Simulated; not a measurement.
Single-point calculation of Cu

System: Cu (Fm-3m, 1 atom in the cell).
Method: DFT, PBE, plane waves, PAW, no spin polarisation.

The structure derives from an entry of the Crystallography Open Database. Some settings of this run were made unusual or wrong on purpose. Figures and captions count atoms from 1; the log counts them from 0 in places.

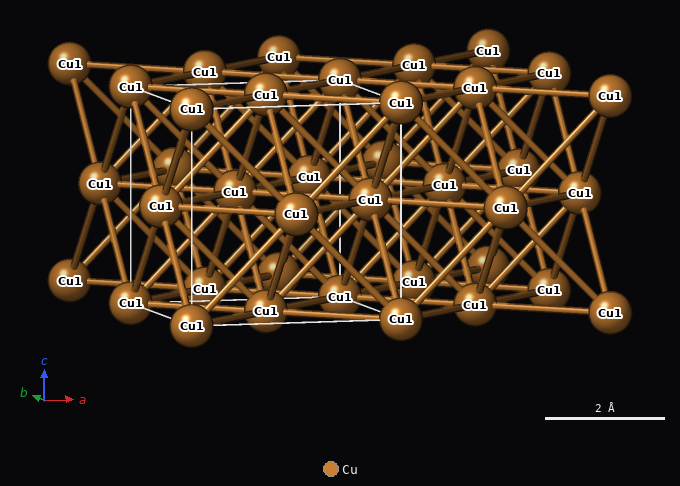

The input geometry (ball-and-stick view of the cell 4 times as large as that of the calculation, set on its symmetry axes, repeated 2 × 2 × 1, seen slightly off an axis; atoms are numbered from 1 in the order of the input).

What the run reported:

```csv
quantity,value
outcome,converged
space group (tolerance 0.01 Å),Fm-3m (225)
electrons treated,19
free energy,−6622.6365 eV
Fermi energy,15.382 eV
pressure,0.66 GPa
largest force (length of the vector),under 0.001 eV/Å
hardware,"2 threads of Arm Neoverse V1, 24 GiB of memory available, shared host"
peak memory,0.25 GiB
```

Diagnosis:

Some settings of this run were drawn to be unusual or wrong. It converged; results that depend on the unusual settings are not reference values. Warnings of the run: the cutoff is below the recommended one.

Input file:
```yaml
crystal:
  lattice:
    - [0.0, 1.836, 1.836]
    - [1.836, 0.0, 1.836]
    - [1.836, 1.836, 0.0]
  atoms:
    - { symbol: Cu, position: [0.0, 0.0, 0.0] }
hamiltonian:
  xc: pbe
  pseudopotentials: { kind: paw }
basis:
  ecutwfc: 250
kpoints:
  mp_grid: { grid: [12, 12, 12] }
scf:
  occupations: { method: gaussian, width: 0.1 }
  lower_state_search: "off"
  max_iter: 50
output:
  forces: true
  stress: true
```

Launched with:
```bash
dft run input.yaml --threads 2 --pin off --max-ram 5120MiB --backend cpu --events-out ev --progress --plain --runs-dir out
```

Output:
```
Warning: basis.ecutwfc = 250 eV is below the records' recommended 420 eV, and the density's cutoff is lower with it unless basis.ecutrho_ratio is high enough to keep the records' density cutoff: compare with a run at a higher cutoff
Engine: dft, aarch64-unknown-linux-gnu
Pseudopotentials: kind: paw
Pseudopotential: Cu, paw, valence charge 19, recommended cutoff 420 eV (normal), Cu.paw
Functional definition: PBE
  parameter kappa = 0.804
  parameter beta = 0.06672455060314922
  exchange = pbe_x(kappa = kappa, mu = beta*pi^2/3)
  correlation = pbe_c(beta = beta)
Crystal: 1 atoms, lattice volume = 12.378 Å³
Basis set: ecut = 250 eV, 113 PW (Γ), exchange–correlation on 30×30×30 points (8 copies of the dense FFT grid, shifted against one another)
Bands: 14, of which v1, the nominal top of the filled ones, is band 10 counted from 1 (9 counted from 0)
Symmetry: 48 space group operations
Space group: Fm-3m (ITA 225), of the structure as read, at distance tolerance 2.3e-5 Å
k-points: 72 of 1728
Non-local potential: Cu, projectors of the file, l = 0: 3, l = 1: 2, l = 2: 3, l = 3: 1
PAW form: soft (Blöchl's): semilocal exchange-correlation on the pseudo side does not see the compensation charge
PAW one-centre angular grid: Cu, 590 points (default); XC on 64 Gauss nodes
Initial density: superposition of atomic densities (neutral atoms: chi_scale 0, normalization atom), corrected by the library's trained network
Initial wavefunctions: pseudopotential atomic-orbital guess
Functional: x = pbe(κ = 0.804, μ = 0.2195149727645171), c = pbe(β = 0.06672455060314922)
SCF iter   1: F=—  HF=-6622.898742 eV  |F-HF|=—  |Δ(HF+E_count)|=         —  Δρ=4.61e-2  dr2=9.31e-2  ethr=1.77e-3  ⟨swp⟩=3.4  Hψ=4411  notcnv=0
preconditioner: auto → none  [metal: Δε(μ)=0.099 eV  Ē_g=16.484 eV  σ=0.100 eV  W_gap=0.47  n_scr=0 (ndim 8)  ℏωp=35.0 eV  f_vac=0.000  D(μ)=0.30/eV (n_scr^D=0)]
SCF iter   2: F=—  HF=-6622.660599 eV  |F-HF|=—  |Δ(HF+E_count)|=   2.38e-1  Δρ=2.82e-2  dr2=6.30e-2  ethr=4.90e-4  ⟨swp⟩=2.0  Hψ=2564  notcnv=0  defer=28
SCF iter   3: F=—  HF=-6622.637947 eV  |F-HF|=—  |Δ(HF+E_count)|=   2.27e-2  Δρ=1.69e-3  dr2=1.35e-4  ethr=3.32e-4  ⟨swp⟩=1.8  Hψ=1287  notcnv=0  defer=28
SCF iter   4: F=—  HF=-6622.636462 eV  |F-HF|=—  |Δ(HF+E_count)|=   1.48e-3  Δρ=4.30e-4  dr2=1.93e-5  ethr=7.09e-7  ⟨swp⟩=2.0  Hψ=1671  notcnv=0  defer=28
SCF iter   5: F=—  HF=-6622.636463 eV  |F-HF|=—  |Δ(HF+E_count)|=   1.15e-6  Δρ=3.94e-5  dr2=9.64e-8  ethr=1.02e-7  ⟨swp⟩=1.2  Hψ=1069  notcnv=0  defer=28
SCF iter   6: F=-6622.636463 eV  HF=-6622.636463 eV  |F-HF|=2.73e-11  |Δ(HF+E_count)|=   7.49e-9  Δρ=1.83e-6  dr2=1.35e-10  ethr=5.07e-10  ⟨swp⟩=2.0  Hψ=3088  notcnv=0
SCF 1 converged in 6 iterations: F = -6622.636463 eV  dr2 = 1.35e-10
  greatest PAW one-centre occupation: 1.003 electrons in one spin orbital (limit 2), on the Cu atom at site 0 (counted from 0), in its partial waves of l = 1
```

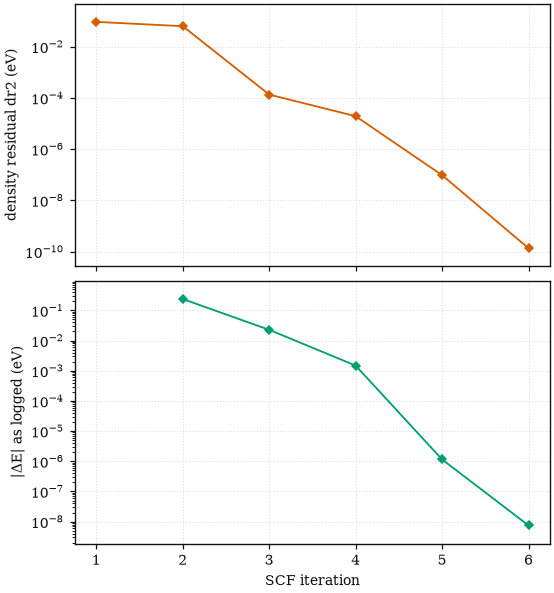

Convergence of the self-consistent field: density residual dr2 and size of the energy change against the SCF iteration. The residual falls at every step.

```
SCF converged after 6 iterations
Free energy (F): -6622.636463 eV
Harris-Foulkes:  -6622.636463 eV  (|F-HF|=2.73e-11)
Internal energy: -6622.634825 eV  (E = F + TS)
E sigma→0 (E₀):  -6622.635644 eV
Entropy (-TS):   -0.001638 eV (-1.638 meV/atom)
Fermi energy:    15.381967 eV
--- Per-component energies (eV) ---
  E_band       = -388.234614
  E_kinetic    = 303.241164
  E_local      = -4168.311368  (includes V_loc(G=0)·N_el)
  E_nonlocal   = 433.123339
  E_hartree    = 1846.036375
  E_xc         = -88.221688
  E_vxc        = -113.773475  (∫ρ·V_xc dr)
  E_paw        = -1703.202537  (= ΣΔE_a)
  E_vpaw       = -534.569594  (= ΣTr[D̂ρ^β])
  E_aug_tail   = -0.016856  (compensation charges beyond the density's cutoff)
  E_ewald      = -3245.283255
  E_smearing   = -0.001638  (= −TS)
  E_closure    = 0.000000  (closes the sum)
  Σ components = -6622.636463   (vs F -6622.636463, Δ=0.00e0)
--- Forces (eV/Å), atoms counted from 1 ---
  atom   1  Cu    -0.00000000     0.00000000     0.00000000
  max |Σ_I F_I| component: 2.47e-31 eV/Å
--- Stress (GPa, compression-positive) ---
        0.664704       0.000000      -0.000000
        0.000000       0.664704       0.000000
       -0.000000       0.000000       0.664704
  P = ⅓ Tr σ = 0.6647 GPa (6.647 kbar)
```

The run behind this took 0.49 s of wall time on 2 threads of Arm Neoverse V1. The machine was shared, so the time is rough. The program was a development build.
